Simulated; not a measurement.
# CdS: what strain does to the gap

Greenockite (CdS) in the hexagonal space group P6₃mc; a = 4.128 Å and c = 6.714 Å. The plane perpendicular to [001] was stretched or squeezed and the cell left free along [001], as in a thin film on a substrate; bands by Quantum ESPRESSO with PBEsol. The gap is that between the band edges, searched over the whole zone.

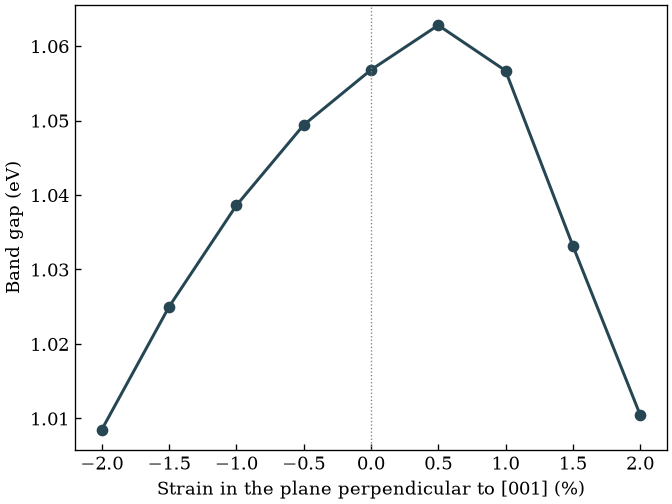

The gap is 1.06 eV without strain. At 0.5 % of compression it narrows by 7 meV, at 0.5 % of stretching it widens by 6 meV. It is largest at 0.5 %, 1.06 eV. From 1 % of stretching on it falls faster, by about 47 meV per percent. The gap itself is probably too small, as PBEsol gaps mostly are. Spin–orbit coupling is left out.

Values given without a source come from calculations.

Measured cost of this study's runs, whether or not they are used above (Quantum ESPRESSO's pw.x, PBEsol, CdS, 4 atoms, cutoff 40 Ry), all on 4 MPI ranks of Arm Neoverse V1, shared host:

| run | k-mesh | dense mesh | runs | wall time |
| --- | --- | --- | --- | --- |
| SCF | 6×6×4 | – | 2 | 8.2 to 13 s each |
| cell relaxation | 6×6×4 | – | 1 | 98 s |
| relaxation of atoms | 6×6×4 | – | 19 | 13 to 69 s each |
| states at fixed density | 12×12×6 | 12×12×6 | 9 | 28 to 37 s each |
| bands at fixed density | – | – | 18 | 29 to 45 s each |

Each time is that of one step. Some steps read the files of earlier runs, which need not all be listed here.

[This study's Quantum ESPRESSO runs used version 7.5.]
